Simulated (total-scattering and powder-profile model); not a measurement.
# What X-rays and neutrons weigh differently in LiFeP₂O₇

LiFeP₂O₇ in the monoclinic space group P2₁; a = 4.823 Å, b = 8.081 Å, c = 6.942 Å and β = 109.4°. Both functions were computed from this structure, cut at Q = 22 Å⁻¹.

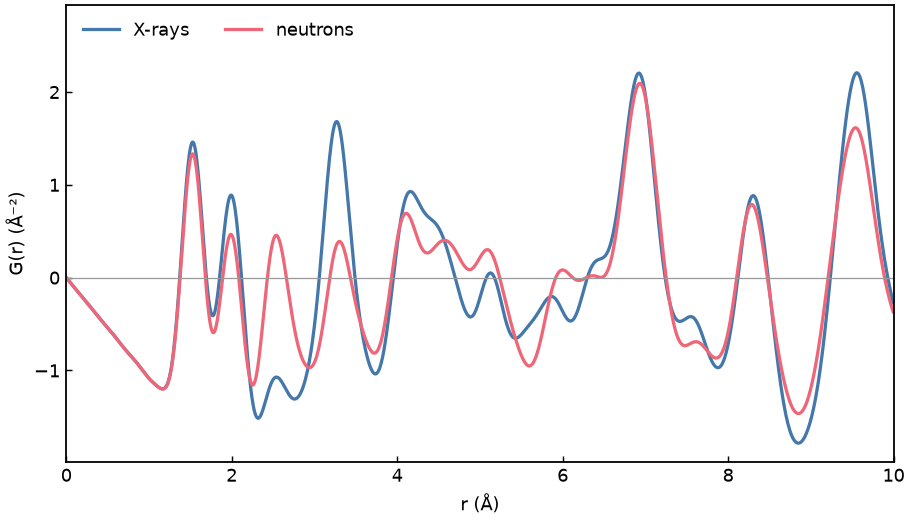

Every pair of atoms contributes at the same distance to both curves, but not with the same weight, since it counts by the product of what both atoms scatter. Fe–Fe pairs, nearest at 4.82 Å, have a weight of 6.18 with X-rays and 3.16 with neutrons (1 would be a pair of average scatterers). X-rays weigh atoms by their electrons (Fe 26, P 15, O 8 and Li 3), neutrons by nuclear scattering lengths (Fe 9.4 fm, P 5.1 fm, O 5.8 fm and Li −1.9 fm).
